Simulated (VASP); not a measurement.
# Infrared lines of BiTeBr

BiTeBr in the trigonal space group P3m1; a = 4.346 Å and c = 7.217 Å. Zone-centre modes computed with PBE in VASP (8 × 8 × 6 k-points), at the computed lattice constants. Each line is drawn with a width of 4 cm⁻¹, chosen for the plot; the lines are those of transverse modes, and the longitudinal ones of polar modes lie higher.

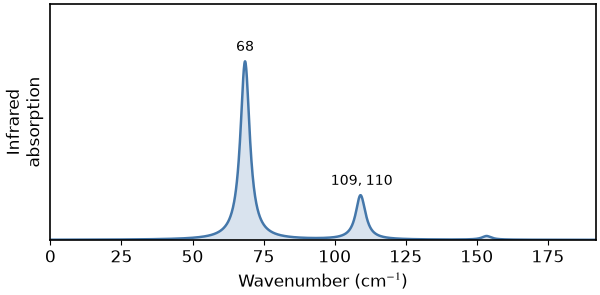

Of the 9 modes at the zone centre three are acoustic. The other 6 lie at four frequencies. In the infrared spectrum the mode at 68.5 cm⁻¹ stands out.

| frequency (cm⁻¹) | modes | infrared (strongest = 100) |
| --- | --- | --- |
| 68.5 | 2 | 100 |
| 109.0 | 2 | 22 |
| 110.0 | 1 | 3.7 |
| 153.5 | 1 | 2.1 |

Its layers are held together partly by dispersion forces, which PBE leaves out, so spacings and soft modes between them are uncertain.

Run time: 28 min on 4 MPI ranks of AMD EPYC 7R43 (Zen 3), shared host (VASP, DFPT phonons and dielectric response, PBE, BiTeBr, 3 atoms, k-mesh 8×8×6, cutoff 450 eV).
